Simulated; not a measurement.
## Single-point calculation, with input and output: Pb (charge −0.5)

Pb (2 atoms in the cell, total charge −0.5), computed with DFT PBE, scalar-relativistic, plane waves, PAW, no spin polarisation.

The structure derives from a Materials Project entry. Figures and captions count atoms from 1; the log counts them from 0 in places.

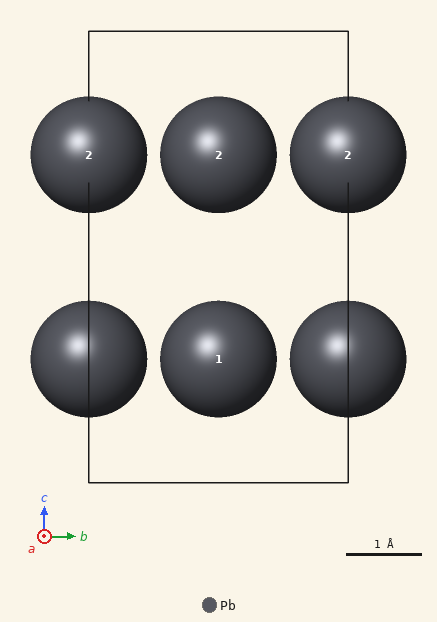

**Figure 1.** The structure (spheres-only view of the cell 2 times as large as that of the calculation, set on its symmetry axes, along the a axis; atoms are numbered from 1 in the order of the input).

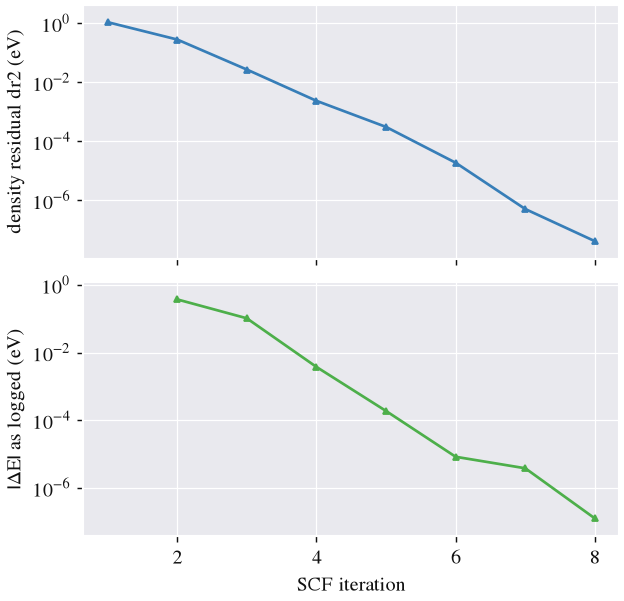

**Figure 2.** Convergence of the self-consistent field: density residual dr2 and size of the energy change against the SCF iteration. The residual falls at every step.

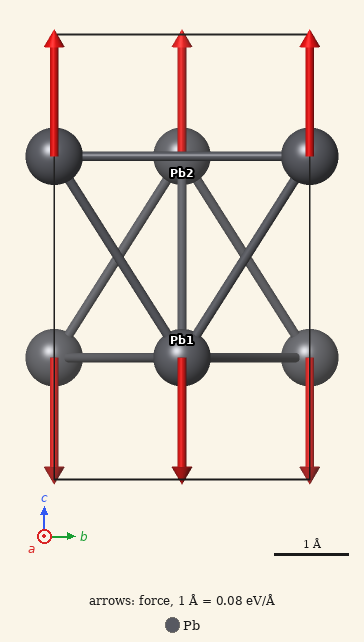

**Figure 3.** Forces on the atoms as red arrows (ball-and-stick view of the cell 2 times as large as that of the calculation, set on its symmetry axes, along the a axis; atoms are numbered from 1 in the order of the input). The largest act on Pb1, Pb2 (0.14 eV/Å). The geometry is not a stationary point of this energy.

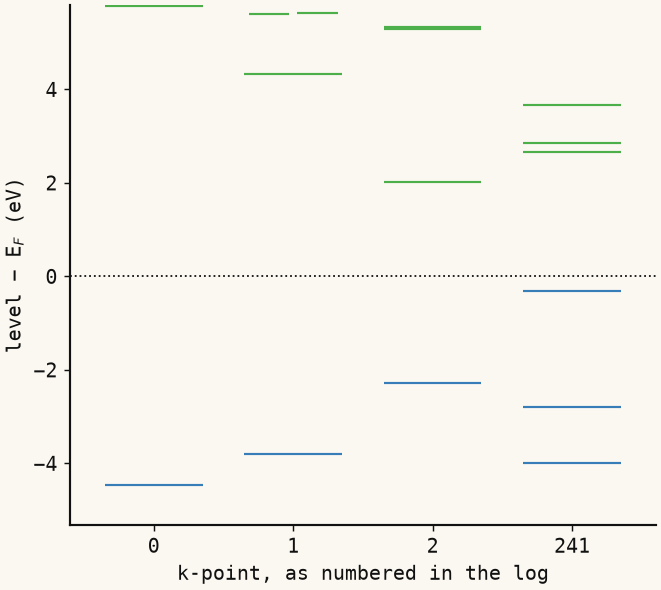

**Figure 4.** Kohn–Sham levels near the Fermi level (dotted) at the few k-points that the log prints; levels within 0.02 eV of each other stand side by side. The system is metallic on the full mesh.

These pictures come from the run below.

### The input
```yaml
crystal:
  lattice:
    - [3.0386068135, -1.75031996, 0.0]
    - [3.0386068135, 1.75031996, 0.0]
    - [-2.1154626375, 0.0, 6.0952248674]
  atoms:
    - { symbol: Pb, position: [0.09149159, 0.09149159, 0.2737078] }
    - { symbol: Pb, position: [0.90850841, 0.90850841, 0.7262922] }
total_charge: -0.5
basis:
  ecutwfc: 420
  fft_grid_basis: typed
kpoints:
  mp_grid: { grid: [12, 12, 6] }
hamiltonian:
  xc: pbe
  pseudopotentials: { kind: paw }
scf:
  occupations: { method: gaussian, width: 0.05 }
output:
  forces: true
  stress: true
  eigenvalues: true
  bader: true
  write_density: true
  volumetric_format: npy
```

Run as:
```bash
dft run input.yaml --threads 1 --pin off --max-ram 2560MiB --backend cpu --events-out ev --progress --plain --runs-dir out
```

### What the program printed
```
Engine: dft, aarch64-unknown-linux-gnu
Pseudopotentials: kind: paw
Pseudopotential: Pb, paw, valence charge 14, recommended cutoff 420 eV (normal), Pb.paw
Functional definition: PBE
  parameter kappa = 0.804
  parameter beta = 0.06672455060314922
  exchange = pbe_x(kappa = kappa, mu = beta*pi^2/3)
  correlation = pbe_c(beta = beta)
Crystal: 2 atoms, lattice volume = 64.835 Å³
Basis set: ecut = 420 eV, 1265 PW (Γ), exchange–correlation on 48×48×90 points (8 copies of the dense FFT grid, shifted against one another)
Bands: 19, of which v1, the nominal top of the filled ones, is band 14 counted from 1 (13 counted from 0)
Symmetry: 4 space group operations
Space group: C2/m (ITA 12), of the structure as read, at distance tolerance 4.0e-5 Å
k-points: 242 of 864
Non-local potential: Pb, projectors of the file, l = 0: 2, l = 1: 2, l = 2: 2, l = 3: 2
PAW form: soft (Blöchl's): semilocal exchange-correlation on the pseudo side does not see the compensation charge
PAW one-centre angular grid: Pb, 590 points (default); XC on 64 Gauss nodes
Initial density: superposition of atomic densities (neutral atoms scaled as one to the charged cell's electrons: chi_scale 0, normalization atom), corrected by the library's trained network
Initial wavefunctions: pseudopotential atomic-orbital guess
Functional: x = pbe(κ = 0.804, μ = 0.2195149727645171), c = pbe(β = 0.06672455060314922)
SCF iter   1: F=—  HF=-23808.109369 eV  |F-HF|=—  |Δ(HF+E_count)|=         —  Δρ=3.75e-2  dr2=1.09e0  ethr=1.77e-3  ⟨swp⟩=6.6  Hψ=23550  notcnv=0
preconditioner: auto → Kerker (q_TF=auto, 2.379 Å⁻¹)  [metal: Δε(μ)=0.009 eV  Ē_g=16.511 eV  σ=0.050 eV  W_gap=0.10  n_scr=16 (ndim 8)  ℏωp=24.6 eV  f_vac=0.000  D(μ)=1.15/eV (n_scr^D=2)]
SCF iter   2: F=—  HF=-23807.736433 eV  |F-HF|=—  |Δ(HF+E_count)|=   3.73e-1  Δρ=1.61e-2  dr2=2.81e-1  ethr=1.77e-3  ⟨swp⟩=2.8  Hψ=10555  notcnv=0  defer=138
SCF iter   3: F=—  HF=-23807.633442 eV  |F-HF|=—  |Δ(HF+E_count)|=   1.03e-1  Δρ=4.80e-3  dr2=2.70e-2  ethr=9.85e-4  ⟨swp⟩=3.0  Hψ=9622  notcnv=0  defer=138
SCF iter   4: F=—  HF=-23807.629685 eV  |F-HF|=—  |Δ(HF+E_count)|=   3.76e-3  Δρ=1.04e-3  dr2=2.35e-3  ethr=9.47e-5  ⟨swp⟩=3.0  Hψ=8899  notcnv=0  defer=138
SCF iter   5: F=—  HF=-23807.629498 eV  |F-HF|=—  |Δ(HF+E_count)|=   1.87e-4  Δρ=5.10e-4  dr2=3.06e-4  ethr=8.24e-6  ⟨swp⟩=2.1  Hψ=5055  notcnv=0  defer=138
SCF iter   6: F=—  HF=-23807.629490 eV  |F-HF|=—  |Δ(HF+E_count)|=   8.27e-6  Δρ=1.26e-4  dr2=1.87e-5  ethr=1.07e-6  ⟨swp⟩=2.7  Hψ=7323  notcnv=0  defer=138
SCF iter   7: F=—  HF=-23807.629486 eV  |F-HF|=—  |Δ(HF+E_count)|=   3.78e-6  Δρ=2.40e-5  dr2=5.04e-7  ethr=6.57e-8  ⟨swp⟩=3.0  Hψ=8067  notcnv=0  defer=138
SCF iter   8: F=-23807.629486 eV  HF=-23807.629486 eV  |F-HF|=5.58e-9  |Δ(HF+E_count)|=   1.24e-7  Δρ=6.80e-6  dr2=4.10e-8  ethr=3.51e-10  ⟨swp⟩=9.3  Hψ=25679  notcnv=0
SCF 1 converged in 8 iterations: F = -23807.629486 eV  dr2 = 4.10e-8
  greatest PAW one-centre occupation: 0.978 electrons in one spin orbital (limit 2), on the Pb atom at site 1 (counted from 0), in its partial waves of l = 2
SCF converged after 8 iterations
Free energy (F): -23807.629486 eV
Harris-Foulkes:  -23807.629486 eV  (|F-HF|=5.58e-9)
Internal energy: -23807.627916 eV  (E = F + TS)
E sigma→0 (E₀):  -23807.628701 eV
Entropy (-TS):   -0.001570 eV (-0.785 meV/atom)
Fermi energy:    10.261499 eV
--- Per-component energies (eV) ---
  E_band       = -96.527952
  E_kinetic    = 584.198638
  E_local      = -2175.864285  (includes V_loc(G=0)·N_el)
  E_nonlocal   = 700.522751
  E_hartree    = 868.400651
  E_xc         = -445.795013
  E_vxc        = -270.544965  (∫ρ·V_xc dr)
  E_paw        = -20812.597371  (= ΣΔE_a)
  E_vpaw       = -671.647283  (= ΣTr[D̂ρ^β])
  E_aug_tail   = 0.000098  (compensation charges beyond the density's cutoff)
  E_ewald      = -2526.493385
  E_smearing   = -0.001570  (= −TS)
  E_closure    = -0.000000  (closes the sum)
  E_deformation_potential = -7.518869  (in the stress; not in F)
  Σ components = -23807.629486   (vs F -23807.629486, Δ=0.00e0)
--- Forces (eV/Å), atoms counted from 1 ---
  atom   1  Pb    -0.00822981     0.00000000    -0.13931287
  atom   2  Pb     0.00822981     0.00000000     0.13931287
  max |Σ_I F_I| component: 2.78e-17 eV/Å
--- Stress (GPa, compression-positive) ---
       -0.633141       0.000000      -0.301235
        0.000000      -0.668153       0.000000
       -0.301235       0.000000       0.841345
  P = ⅓ Tr σ = -0.1533 GPa (-1.533 kbar)
--- Band table (eV; the first three rows and the last of 242) ---
  k-point 0: bands = ["-7.1984", "-7.0933", "-7.0908", "-7.0898", "-7.0880", "-7.0621", "-6.9489", "-6.9406", "-6.9028", "-6.8971", "-1.6121", "1.4987", "5.8049", "16.0527", "16.2700", "16.3247", "16.3654", "16.4787", "19.0307"]
  k-point 1: bands = ["-7.2058", "-7.0979", "-7.0947", "-7.0871", "-7.0846", "-7.0518", "-6.9675", "-6.9605", "-6.8810", "-6.8766", "-1.5111", "1.1137", "6.4553", "14.5887", "15.8784", "15.8976", "16.8443", "16.9322", "18.9582"]
  k-point 2: bands = ["-7.2181", "-7.0999", "-7.0968", "-7.0886", "-7.0867", "-7.0334", "-6.9881", "-6.9806", "-6.8561", "-6.8509", "-1.2325", "0.3979", "7.9775", "12.2884", "15.5572", "15.5963", "17.2544", "17.3820", "18.9316"]
  k-point 241: bands = ["-7.2127", "-7.1727", "-7.1566", "-7.0997", "-7.0241", "-6.9237", "-6.9125", "-6.8401", "-6.8223", "-6.7834", "1.5814", "3.3267", "6.2746", "7.4569", "9.9414", "12.9162", "13.1158", "13.9198", "16.1253"]
--- Bader charges: 2 sites ---
  site symbol  charge [e]  shift [e]
     0     Pb     -0.2500     0.0000
     1     Pb     -0.2500     0.0000
  estimated error of the sums over rays = 4.8e-5 e
```

### Summary

```csv
quantity,value
outcome,converged
space group (tolerance 0.01 Å),C2/m (12)
electrons treated,28.500
free energy,−23807.6295 eV
Fermi energy,10.261 eV
gap on the k-point mesh,none (metallic)
pressure,−0.15 GPa
largest force (length of the vector),0.140 eV/Å
hardware,"1 thread of Arm Neoverse N1, 98 GiB of memory available, shared host"
wall time,47 s
peak memory,0.47 GiB
```

### Remarks

Spin–orbit coupling is left out, which matters for Pb.
